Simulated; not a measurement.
# How BaZrO₃ refracts light

BaZrO₃ (space group Pm3̄m, No. 221); a = 4.191 Å. The response was computed with PBE, for independent particles, on a mesh of 6 × 6 × 6 k-points, with Gaussian lines of 0.17 eV full width. The curves follow from the dielectric function.

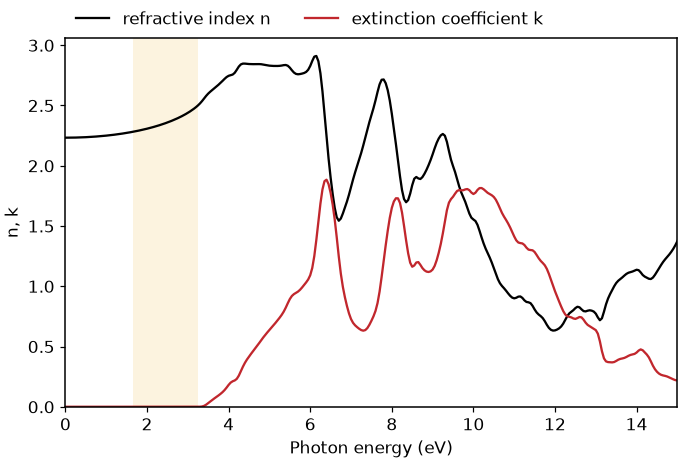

Far below the gap n is 2.23, and at 3 eV it has grown to 2.44. The smallest vertical gap on the mesh is 3.43 eV. Past its maximum n falls steeply while k is large: the anomalous dispersion of a strong absorption band. Visible light is shaded. All of it lies below the calculated gap, so a perfect crystal would be colourless at this level.

Small bumps, above all near the onset, can be left over from the k-mesh. Excitons, which would raise the index near the gap, are left out. Local fields are left out too. Since PBE tends to underestimate gaps, a measured index is probably lower.

Cost of the run (SCF and optical response, PBE, BaZrO3, 5 atoms, k-mesh 5×5×5, cutoff 420 eV, dense mesh 6×6×6): 6.1 s of wall time on 4 threads of AMD EPYC 9R45 (Zen 5), shared host.
